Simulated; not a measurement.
# GaP: a line through a two-coordinate scan

One line of a two-coordinate grid on GaP (F-43m, No. 216; 2 atoms in the cell): amplitude of mode 4 (345 cm⁻¹) is varied, at amplitude of mode 5 (345 cm⁻¹) = −0.035 Å.

Computed with an electronic-structure code (DFT PBE, scalar-relativistic, plane waves, PAW, unless a step's input says otherwise).

2 further runs of the same task are left out: 2 set aside as unsound or not needed.

## 1. The starting structure

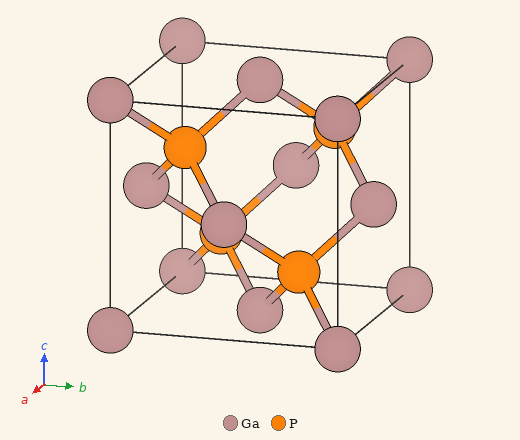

Start, viewed slightly off an axis; gallium pink, phosphorus orange. Atoms on the faces are drawn again on the opposite ones. The cell drawn here is the conventional one.

Coordinates:

```cif
data_structure
_symmetry_space_group_name_H-M 'P 1'
_symmetry_Int_Tables_number 1
_cell_length_a 3.8930
_cell_length_b 3.8930
_cell_length_c 3.8930
_cell_angle_alpha 60.000
_cell_angle_beta 60.000
_cell_angle_gamma 60.000
_cell_volume 41.72
loop_
_atom_site_label
_atom_site_type_symbol
_atom_site_fract_x
_atom_site_fract_y
_atom_site_fract_z
_atom_site_occupancy
Ga1 Ga 0.00000 0.00000 0.00000 1
P1 P 0.75000 0.75000 0.75000 1
```

This cell was relaxed beforehand with the same method: volume 20.86 Å³/atom, gap on the mesh 1.58 eV.

## 2. Plan of the line

The energy is mapped over two normal modes frozen in (zone-centre modes of the cell shown).

The axes are (1) amplitude of mode 4 (345 cm⁻¹), largest displacement: 11 values from −0.175 Å; (2) amplitude of mode 5 (345 cm⁻¹), largest displacement: 11 values from −0.175 Å.

Nothing else is relaxed (the cell and all other modes fixed). Energies count from the relaxed high-symmetry cell. Points are written as (first, second).

The modes come from a phonon run on the reference cell, made beforehand.

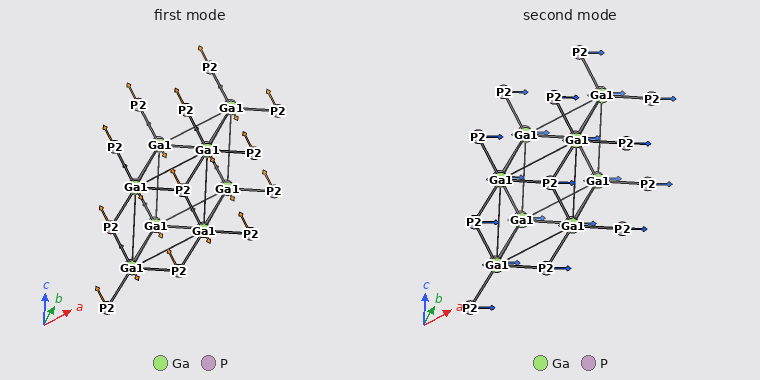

The reference structure; its two panels give the patterns of the first and the second mode as arrows.

Displacement patterns for an amplitude of 1 (Å):

| atom | x1 | y1 | z1 | x2 | y2 | z2 |
| --- | --- | --- | --- | --- | --- | --- |
| Ga1 | -0.444 | 0.000 | 0.000 | 0.000 | 0.000 | -0.444 |
| P2 | 1.000 | 0.000 | 0.000 | 0.000 | 0.000 | 1.000 |

## 3. Grid point (−0.175 Å, −0.035 Å)

The input, input.yaml:

```yaml
crystal:
  lattice:
    - [0.0, 2.752791938, 2.752791938]
    - [2.752791938, 0.0, 2.752791938]
    - [2.752791938, 2.752791938, 0.0]
  atoms:
    - { symbol: Ga, position: [-0.0112964646, 0.0169446968, 0.0112964646] }
    - { symbol: P, position: [0.7754287289, 0.7118569066, 0.7245712711] }
basis:
  ecutwfc: 420
kpoints:
  mp_grid: { grid: [8, 8, 8] }
hamiltonian:
  xc: pbe
  pseudopotentials: { kind: paw, paw: { folder: soft_1 } }
scf:
  occupations: { method: gaussian, width: 0.05 }
output:
  forces: true
  stress: true
  eigenvalues: true
```

On the command line:

```sh
> dft run input.yaml --threads 1 --pin off --max-ram 2048MiB --backend cpu --events-out ev --progress --plain --runs-dir out
```

Log:

```text
Warning: RAYON_NUM_THREADS=1 ignored (pool sized by the plan → 1); use --threads N
Engine: dft, x86_64-unknown-linux-gnu
Pseudopotentials: kind: paw
Pseudopotential: Ga, paw, valence charge 13, recommended cutoff 420 eV (normal), <dir>
Pseudopotential: P, paw, valence charge 5, recommended cutoff 420 eV (normal), <dir>
Functional definition: PBE
  parameter kappa = 0.804
  parameter beta = 0.06672455060314922
  exchange = pbe_x(kappa = kappa, mu = beta*pi^2/3)
  correlation = pbe_c(beta = beta)
Crystal: 2 atoms, lattice volume = 41.721 Å³
Basis set: ecut = 420 eV, 869 PW (Γ), exchange–correlation on 54×54×54 points (8 copies of the dense FFT grid, shifted against one another)
Bands: 13, of which v1, the nominal top of the filled ones, is band 9 counted from 1 (8 counted from 0)
Symmetry: 1 space group operations
Space group: P1 (ITA 1), of the structure as read, at distance tolerance 3.5e-5 Å
k-points: 260 of 512 (time reversal used)
Non-local potential: Ga, projectors of the file, l = 0: 2, l = 1: 2, l = 2: 3, l = 3: 1
Non-local potential: P, projectors of the file, l = 0: 2, l = 1: 2, l = 2: 1
PAW form: soft (Blöchl's): semilocal exchange-correlation on the pseudo side does not see the compensation charge
PAW one-centre angular grid: Ga, 590 points (default); XC on 64 Gauss nodes
PAW one-centre angular grid: P, 110 points (default); XC on 64 Gauss nodes
Initial density: superposition of atomic densities (chi_scale 0.1, normalization cell, long waves kept (reshape's long-wave potential 0.00 eV rms))
Initial wavefunctions: pseudopotential atomic-orbital guess
Functional: x = pbe(κ = 0.804, μ = 0.2195149727645171), c = pbe(β = 0.06672455060314922)
SCF iter   1: F=—  HF=-4539.420256 eV  |F-HF|=—  |Δ(HF+E_count)|=         —  Δρ=4.55e-2  dr2=7.35e-1  ethr=3.10e-3  ⟨swp⟩=6.2  Hψ=23453  notcnv=0
preconditioner: auto → none  [insulator: Δε(μ)=0.915 eV  Ē_g=15.233 eV  σ=0.050 eV  W_gap=1.00  n_scr=14 (ndim 8)  ℏωp=24.4 eV  f_vac=0.000  D(μ)=0.00/eV (n_scr^D=0)  ε∞_Penn≈3.6]
SCF iter   2: F=—  HF=-4539.265037 eV  |F-HF|=—  |Δ(HF+E_count)|=   1.55e-1  Δρ=2.11e-2  dr2=1.02e-1  ethr=3.10e-3  ⟨swp⟩=2.3  Hψ=6942  notcnv=0
SCF iter   3: F=—  HF=-4539.260816 eV  |F-HF|=—  |Δ(HF+E_count)|=   4.22e-3  Δρ=6.08e-3  dr2=1.33e-2  ethr=5.67e-4  ⟨swp⟩=3.0  Hψ=6764  notcnv=0
SCF iter   4: F=—  HF=-4539.258113 eV  |F-HF|=—  |Δ(HF+E_count)|=   2.70e-3  Δρ=2.28e-3  dr2=9.13e-4  ethr=7.40e-5  ⟨swp⟩=2.0  Hψ=6764  notcnv=0
SCF iter   5: F=—  HF=-4539.257640 eV  |F-HF|=—  |Δ(HF+E_count)|=   4.73e-4  Δρ=4.54e-4  dr2=3.61e-5  ethr=5.07e-6  ⟨swp⟩=2.3  Hψ=5449  notcnv=0
SCF iter   6: F=—  HF=-4539.257658 eV  |F-HF|=—  |Δ(HF+E_count)|=   1.73e-5  Δρ=4.86e-5  dr2=5.38e-7  ethr=2.00e-7  ⟨swp⟩=3.0  Hψ=6051  notcnv=0
SCF iter   7: F=-4539.257658 eV  HF=-4539.257658 eV  |F-HF|=1.77e-8  |Δ(HF+E_count)|=   7.00e-8  Δρ=6.60e-6  dr2=1.54e-8  ethr=5.56e-10  ⟨swp⟩=7.5  Hψ=20068  notcnv=0
SCF 1 converged in 7 iterations: F = -4539.257658 eV  dr2 = 1.54e-8
SCF converged after 7 iterations
Free energy (F): -4539.257658 eV
Harris-Foulkes:  -4539.257658 eV  (|F-HF|=1.77e-8)
Internal energy: -4539.257658 eV  (E = F + TS)
E sigma→0 (E₀):  -4539.257658 eV
Fermi energy:    7.518830 eV
--- Per-component energies (eV) ---
  E_band       = -65.447529
  E_kinetic    = 180.316060
  E_local      = -1700.048916  (includes V_loc(G=0)·N_el)
  E_nonlocal   = -60.334076
  E_hartree    = 1023.199818
  E_xc         = -136.099724
  E_vxc        = -116.813515  (∫ρ·V_xc dr)
  E_paw        = -2549.834407  (= ΣΔE_a)
  E_vpaw       = -414.964802  (= ΣTr[D̂ρ^β])
  E_aug_tail   = -0.000249  (compensation charges beyond the density's cutoff)
  E_ewald      = -1296.456163
  E_smearing   = -0.000000  (= −TS)
  E_closure    = -0.000000  (closes the sum)
  Σ components = -4539.257658   (vs F -4539.257658, Δ=0.00e0)
--- Forces (eV/Å), atoms counted from 1 ---
  atom   1  Ga    -2.25523159     0.36537216    -0.52367201
  atom   2  P      2.25520814    -0.36536467     0.52366844
  max |Σ_I F_I| component: 2.34e-5 eV/Å
--- Stress (GPa, compression-positive) ---
        0.574410      -1.465924       1.025763
       -1.465924       2.991043      -6.675604
        1.025763      -6.675604       2.862581
  P = ⅓ Tr σ = 2.1427 GPa (21.427 kbar)
--- Band table (eV; the first three rows and the last of 260) ---
  k-point 0: bands = ["-7.9845", "-7.9416", "-7.8897", "-7.8300", "-7.8245", "-5.5727", "5.8271", "6.8180", "7.2448", "8.2705", "10.4098", "10.4510", "11.1705"]
  k-point 1: bands = ["-7.9851", "-7.9391", "-7.8863", "-7.8304", "-7.8246", "-5.3815", "4.5967", "6.2706", "7.0213", "9.0880", "10.6620", "10.7935", "11.6181"]
  k-point 2: bands = ["-7.9947", "-7.9262", "-7.8798", "-7.8306", "-7.8230", "-4.8297", "2.4995", "5.7356", "6.6219", "8.9313", "10.9655", "12.0387", "12.9343"]
  k-point 259: bands = ["-8.0301", "-7.9237", "-7.8902", "-7.8213", "-7.8185", "-3.8452", "0.8615", "4.9872", "6.0994", "7.9379", "10.5017", "11.8513", "14.6062"]
```

It took 16 s on 1 thread of Intel Xeon Platinum 8259CL at 2.50GHz (Skylake/Cascade Lake), shared host; peak memory 0.5 GiB.

That is 0.305 eV from the zero.

## 4. The run at (−0.140 Å, −0.035 Å)

input.yaml, as its differences from that of step 3:

```diff
@@ -6,4 +6,4 @@
   atoms:
-    - { symbol: Ga, position: [-0.0112964646, 0.0169446968, 0.0112964646] }
-    - { symbol: P, position: [0.7754287289, 0.7118569066, 0.7245712711] }
+    - { symbol: Ga, position: [-0.0084723484, 0.0141205807, 0.0084723484] }
+    - { symbol: P, position: [0.7690715467, 0.7182140888, 0.7309284533] }
 basis:
@@ -21 +21,5 @@
   eigenvalues: true
+  write_density: true
+  write_potential: true
+  elf: true
+  volumetric_format: npy
```

On the command line:

```sh
> dft run input.yaml --threads 1 --pin off --max-ram 2048MiB --backend cpu --events-out ev --progress --plain --runs-dir out
```

Log:

```text
Warning: RAYON_NUM_THREADS=1 ignored (pool sized by the plan → 1); use --threads N
[... 9 set-up lines as earlier in the session ...]
Crystal: 2 atoms, lattice volume = 41.721 Å³
Basis set: ecut = 420 eV, 869 PW (Γ), exchange–correlation on 54×54×54 points (8 copies of the dense FFT grid, shifted against one another)
Bands: 13, of which v1, the nominal top of the filled ones, is band 9 counted from 1 (8 counted from 0)
[... 2 set-up lines as earlier in the session ...]
k-points: 260 of 512 (time reversal used)
[... 8 set-up lines as earlier in the session ...]
SCF iter   1: F=—  HF=-4539.515910 eV  |F-HF|=—  |Δ(HF+E_count)|=         —  Δρ=4.54e-2  dr2=7.16e-1  ethr=3.10e-3  ⟨swp⟩=6.2  Hψ=23442  notcnv=0
preconditioner: auto → none  [insulator: Δε(μ)=1.094 eV  Ē_g=15.227 eV  σ=0.050 eV  W_gap=1.00  n_scr=14 (ndim 8)  ℏωp=24.4 eV  f_vac=0.000  D(μ)=0.00/eV (n_scr^D=0)  ε∞_Penn≈3.6]
SCF iter   2: F=—  HF=-4539.368641 eV  |F-HF|=—  |Δ(HF+E_count)|=   1.47e-1  Δρ=2.11e-2  dr2=1.02e-1  ethr=3.10e-3  ⟨swp⟩=2.2  Hψ=6830  notcnv=0
SCF iter   3: F=—  HF=-4539.364691 eV  |F-HF|=—  |Δ(HF+E_count)|=   3.95e-3  Δρ=5.95e-3  dr2=1.33e-2  ethr=5.67e-4  ⟨swp⟩=3.0  Hψ=6766  notcnv=0
SCF iter   4: F=—  HF=-4539.361697 eV  |F-HF|=—  |Δ(HF+E_count)|=   2.99e-3  Δρ=2.22e-3  dr2=8.58e-4  ethr=7.42e-5  ⟨swp⟩=2.0  Hψ=6764  notcnv=0
SCF iter   5: F=—  HF=-4539.361254 eV  |F-HF|=—  |Δ(HF+E_count)|=   4.43e-4  Δρ=4.48e-4  dr2=3.50e-5  ethr=4.77e-6  ⟨swp⟩=2.4  Hψ=5475  notcnv=0
SCF iter   6: F=—  HF=-4539.361274 eV  |F-HF|=—  |Δ(HF+E_count)|=   2.01e-5  Δρ=4.65e-5  dr2=4.71e-7  ethr=1.94e-7  ⟨swp⟩=3.0  Hψ=6007  notcnv=0
SCF iter   7: F=-4539.361274 eV  HF=-4539.361274 eV  |F-HF|=1.73e-8  |Δ(HF+E_count)|=   1.60e-8  Δρ=6.26e-6  dr2=1.38e-8  ethr=5.56e-10  ⟨swp⟩=12.0  Hψ=29650  notcnv=0
SCF 1 converged in 7 iterations: F = -4539.361274 eV  dr2 = 1.38e-8
  Residual-converged pass: ⟨swp⟩=1.0  Hψ=4422  notcnv=0  max |occ|·‖R‖ = 7.1e-9 eV (tolerance 1.0e-8 eV)  dr2=1.38e-8  dr2_onsite=1.49e-9  max |Δocc| = 2.4e-34
SCF converged after 7 iterations
Free energy (F): -4539.361274 eV
Harris-Foulkes:  -4539.361274 eV  (|F-HF|=1.73e-8)
Internal energy: -4539.361274 eV  (E = F + TS)
E sigma→0 (E₀):  -4539.361274 eV
Fermi energy:    7.556015 eV
--- Per-component energies (eV) ---
  E_band       = -64.938514
  E_kinetic    = 180.175789
  E_local      = -1698.618137  (includes V_loc(G=0)·N_el)
  E_nonlocal   = -60.298269
  E_hartree    = 1022.879124
  E_xc         = -136.036809
  E_vxc        = -116.739550  (∫ρ·V_xc dr)
  E_paw        = -2549.966849  (= ΣΔE_a)
  E_vpaw       = -415.214208  (= ΣTr[D̂ρ^β])
  E_aug_tail   = -0.000249  (compensation charges beyond the density's cutoff)
  E_ewald      = -1297.495875
  E_smearing   = -0.000000  (= −TS)
  E_closure    = -0.000000  (closes the sum)
  Σ components = -4539.361274   (vs F -4539.361274, Δ=0.00e0)
--- Forces (eV/Å), atoms counted from 1 ---
  atom   1  Ga    -1.84014568     0.29054450    -0.50548918
  atom   2  P      1.84012287    -0.29053798     0.50548506
  max |Σ_I F_I| component: 2.28e-5 eV/Å
--- Stress (GPa, compression-positive) ---
        0.424392      -1.410324       0.828622
       -1.410324       1.983950      -5.307561
        0.828622      -5.307561       1.866549
  P = ⅓ Tr σ = 1.4250 GPa (14.250 kbar)
--- Band table (eV; the first three rows and the last of 260) ---
  k-point 0: bands = ["-7.9208", "-7.8895", "-7.8509", "-7.7848", "-7.7810", "-5.5720", "6.0070", "6.7748", "7.1812", "8.2732", "10.3994", "10.4948", "11.0433"]
  k-point 1: bands = ["-7.9244", "-7.8869", "-7.8472", "-7.7851", "-7.7811", "-5.3792", "4.7288", "6.2607", "6.9505", "9.0663", "10.6728", "10.8563", "11.4945"]
  k-point 2: bands = ["-7.9395", "-7.8748", "-7.8402", "-7.7849", "-7.7796", "-4.8256", "2.6024", "5.7586", "6.5400", "8.8927", "11.0199", "11.9694", "12.8956"]
  k-point 259: bands = ["-7.9698", "-7.8735", "-7.8493", "-7.7768", "-7.7748", "-3.8011", "0.7639", "5.1266", "5.9873", "7.9908", "10.6757", "11.7510", "14.6711"]
```

Wall time 20 s (1 thread of Intel Xeon Platinum 8259CL at 2.50GHz (Skylake/Cascade Lake), shared host); peak memory 0.48 GiB.

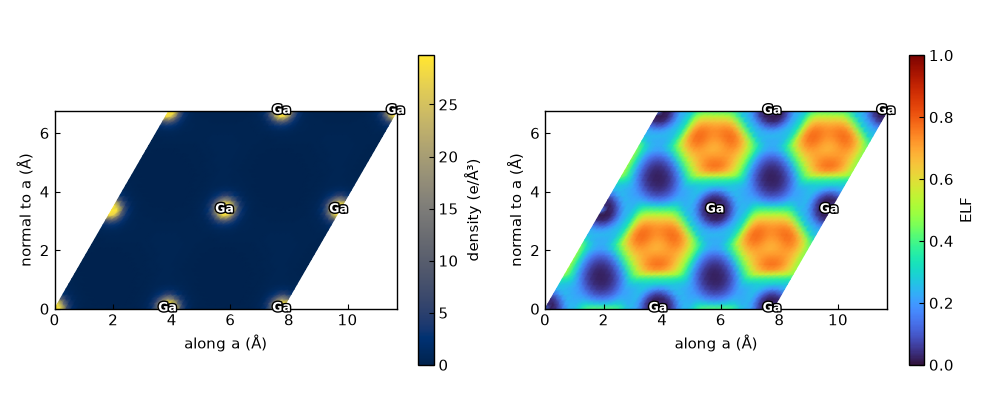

Density (left) and ELF (right) in a lattice plane of the grid's cell (edges 3.89 and 3.89 Å, at 0.014 of the third edge), which holds Ga. Only atoms in the plane are labelled; the density scale stops at 29.73 e/Å³. Both are smooth fields of the valence electrons: close to the nuclei they are not physical.

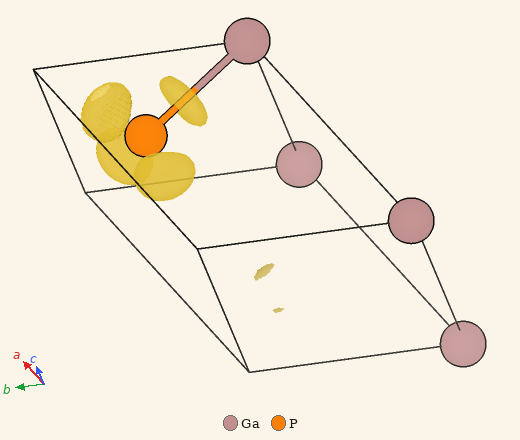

Surface of ELF = 0.85, drawn in one cell.

Maxima of ELF outside the ion cores: 0.91 on the P–Ga line, 0.9 Å from P.

That is 0.201 eV from the zero.

## 5. Grid point (−0.105 Å, −0.035 Å)

The input, input.yaml:

```yaml
crystal:
  lattice:
    - [0.0, 2.752791938, 2.752791938]
    - [2.752791938, 0.0, 2.752791938]
    - [2.752791938, 2.752791938, 0.0]
  atoms:
    - { symbol: Ga, position: [-0.0056482323, 0.0112964646, 0.0056482323] }
    - { symbol: P, position: [0.7627143645, 0.7245712711, 0.7372856355] }
basis:
  ecutwfc: 420
kpoints:
  mp_grid: { grid: [8, 8, 8] }
hamiltonian:
  xc: pbe
  pseudopotentials: { kind: paw, paw: { folder: soft_1 } }
scf:
  occupations: { method: gaussian, width: 0.05 }
output:
  forces: true
  stress: true
  eigenvalues: true
```

On the command line:

```sh
> dft run input.yaml --threads 1 --pin off --max-ram 2048MiB --backend cpu --events-out ev --progress --plain --runs-dir out
```

Log:

```text
Warning: RAYON_NUM_THREADS=1 ignored (pool sized by the plan → 1); use --threads N
[... 9 set-up lines as earlier in the session ...]
Crystal: 2 atoms, lattice volume = 41.721 Å³
Basis set: ecut = 420 eV, 869 PW (Γ), exchange–correlation on 54×54×54 points (8 copies of the dense FFT grid, shifted against one another)
Bands: 13, of which v1, the nominal top of the filled ones, is band 9 counted from 1 (8 counted from 0)
[... 2 set-up lines as earlier in the session ...]
k-points: 260 of 512 (time reversal used)
[... 8 set-up lines as earlier in the session ...]
SCF iter   1: F=—  HF=-4539.591795 eV  |F-HF|=—  |Δ(HF+E_count)|=         —  Δρ=4.54e-2  dr2=7.02e-1  ethr=3.10e-3  ⟨swp⟩=6.2  Hψ=23391  notcnv=0
preconditioner: auto → none  [insulator: Δε(μ)=1.223 eV  Ē_g=15.222 eV  σ=0.050 eV  W_gap=1.00  n_scr=14 (ndim 8)  ℏωp=24.4 eV  f_vac=0.000  D(μ)=0.00/eV (n_scr^D=0)  ε∞_Penn≈3.6]
SCF iter   2: F=—  HF=-4539.450620 eV  |F-HF|=—  |Δ(HF+E_count)|=   1.41e-1  Δρ=2.12e-2  dr2=1.02e-1  ethr=3.10e-3  ⟨swp⟩=2.1  Hψ=6769  notcnv=0
SCF iter   3: F=—  HF=-4539.446886 eV  |F-HF|=—  |Δ(HF+E_count)|=   3.73e-3  Δρ=5.84e-3  dr2=1.34e-2  ethr=5.67e-4  ⟨swp⟩=3.0  Hψ=6761  notcnv=0
SCF iter   4: F=—  HF=-4539.443686 eV  |F-HF|=—  |Δ(HF+E_count)|=   3.20e-3  Δρ=2.17e-3  dr2=8.14e-4  ethr=7.42e-5  ⟨swp⟩=2.0  Hψ=6762  notcnv=0
SCF iter   5: F=—  HF=-4539.443266 eV  |F-HF|=—  |Δ(HF+E_count)|=   4.21e-4  Δρ=4.44e-4  dr2=3.42e-5  ethr=4.52e-6  ⟨swp⟩=2.4  Hψ=5470  notcnv=0
SCF iter   6: F=—  HF=-4539.443287 eV  |F-HF|=—  |Δ(HF+E_count)|=   2.11e-5  Δρ=4.54e-5  dr2=4.32e-7  ethr=1.90e-7  ⟨swp⟩=3.0  Hψ=5922  notcnv=0
SCF iter   7: F=-4539.443287 eV  HF=-4539.443287 eV  |F-HF|=1.73e-8  |Δ(HF+E_count)|=   2.92e-8  Δρ=5.95e-6  dr2=1.24e-8  ethr=5.56e-10  ⟨swp⟩=7.1  Hψ=19707  notcnv=0
SCF 1 converged in 7 iterations: F = -4539.443287 eV  dr2 = 1.24e-8
SCF converged after 7 iterations
Free energy (F): -4539.443287 eV
Harris-Foulkes:  -4539.443287 eV  (|F-HF|=1.73e-8)
Internal energy: -4539.443287 eV  (E = F + TS)
E sigma→0 (E₀):  -4539.443287 eV
Fermi energy:    7.572629 eV
--- Per-component energies (eV) ---
  E_band       = -64.532406
  E_kinetic    = 180.065471
  E_local      = -1697.491240  (includes V_loc(G=0)·N_el)
  E_nonlocal   = -60.269862
  E_hartree    = 1022.629601
  E_xc         = -135.987389
  E_vxc        = -116.681478  (∫ρ·V_xc dr)
  E_paw        = -2550.071777  (= ΣΔE_a)
  E_vpaw       = -415.411817  (= ΣTr[D̂ρ^β])
  E_aug_tail   = -0.000249  (compensation charges beyond the density's cutoff)
  E_ewald      = -1298.317842
  E_smearing   = -0.000000  (= −TS)
  E_closure    = -0.000000  (closes the sum)
  Σ components = -4539.443287   (vs F -4539.443287, Δ=0.00e0)
--- Forces (eV/Å), atoms counted from 1 ---
  atom   1  Ga    -1.40132704     0.21682508    -0.49137440
  atom   2  P      1.40130703    -0.21682105     0.49136827
  max |Σ_I F_I| component: 2.00e-5 eV/Å
--- Stress (GPa, compression-positive) ---
        0.306641      -1.365282       0.625876
       -1.365282       1.189618      -3.960236
        0.625876      -3.960236       1.080858
  P = ⅓ Tr σ = 0.8590 GPa (8.590 kbar)
--- Band table (eV; the first three rows and the last of 260) ---
  k-point 0: bands = ["-7.8703", "-7.8464", "-7.8211", "-7.7486", "-7.7463", "-5.5715", "6.1801", "6.7401", "7.0981", "8.2757", "10.4116", "10.5317", "10.9239"]
  k-point 1: bands = ["-7.8754", "-7.8447", "-7.8172", "-7.7487", "-7.7463", "-5.3776", "4.8513", "6.2641", "6.8633", "9.0418", "10.6990", "10.9152", "11.3755"]
  k-point 2: bands = ["-7.8943", "-7.8343", "-7.8095", "-7.7482", "-7.7449", "-4.8238", "2.7009", "5.7931", "6.4479", "8.8488", "11.0824", "11.8711", "12.8810"]
  k-point 259: bands = ["-7.9225", "-7.8325", "-7.8163", "-7.7412", "-7.7399", "-3.7577", "0.6631", "5.2606", "5.8789", "8.0472", "10.8536", "11.6513", "14.7311"]
```

Run time: 14 s. Hardware: 1 thread of Intel Xeon Platinum 8259CL at 2.50GHz (Skylake/Cascade Lake), shared host; peak memory 0.47 GiB.

Energy on the map's scale: 0.119 eV.

(Part 1 of 2 ends here.)
